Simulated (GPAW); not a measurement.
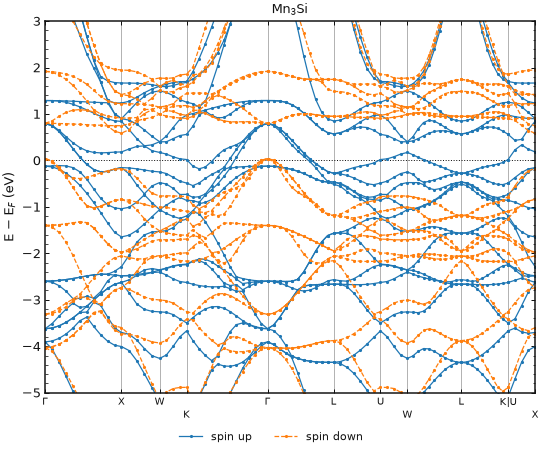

Band structure. Energies are counted from the Fermi level.

Question: What lattice type does the k path imply?

Answer: A face-centred cubic lattice: the path Γ–X–W–K–Γ–L–U–W–L–K|U–X runs through the special points of its Brillouin zone.

Structure: Mn3Si, space group Fm-3m (No. 225), 4 atoms in the primitive cell; cubic a = 5.722 Å.

Level of theory: PBE, PAW data sets generated in the run's folder for this functional, collinear spin, ferromagnetic start, no spin-orbit coupling, 6×6×6 k mesh, 600 eV cutoff, Fermi-Dirac smearing of 0.05 eV; code GPAW 26.7.0.

Question: Is there a gap at the Fermi level?

Answer: A metal: bands cross the Fermi level along this path.

Question: Which levels at W lie nearest to the Fermi level?

Answer: At W the nearest levels lie 0.25 eV below and 0.17 eV above the Fermi level.

The run ends ferrimagnetic, with 1.02 μB a cell. The magnetic state is the one that this start led to; another may lie lower. The cell is at −7 GPa in this functional.

Time and hardware: the PBE band structure behind this (4 atoms in its input) took 5.1 min of wall time on one thread of Arm Neoverse V1. The host was shared with other jobs.
